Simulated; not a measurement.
# Band structure of TiSi₂, by element

Zhiqinite (TiSi₂) in the orthorhombic space group Fddd, with a = 4.773 Å, b = 8.236 Å and c = 8.523 Å. Calculated with the PBEsol functional (a plane-wave cutoff of 420 eV and 10 × 10 × 10 k-points). The size of the dots shows how much of each state lies on each element, as shares of the weight projected on atoms.

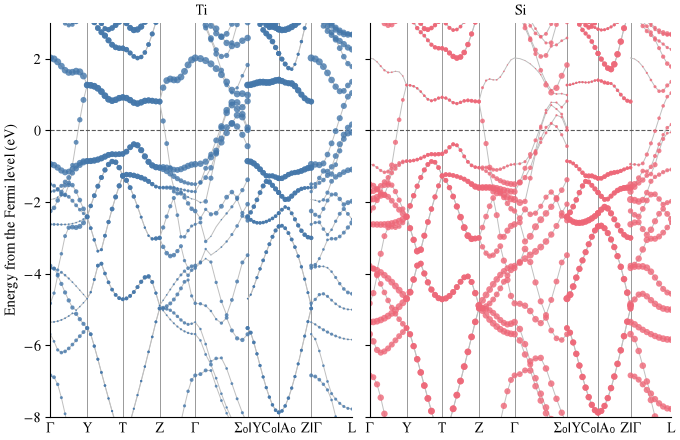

Within 0.3 eV of the Fermi level the states on these lines have 76 % of their weight on Ti and 24 % on Si.

Cost of the run (SCF, bands and DOS, PBEsol, TiSi2, 6 atoms, k-mesh 10×10×10, cutoff 420 eV, dense mesh 16×16×16): 54 s of wall time on 2 threads of Arm Neoverse V1, shared host.
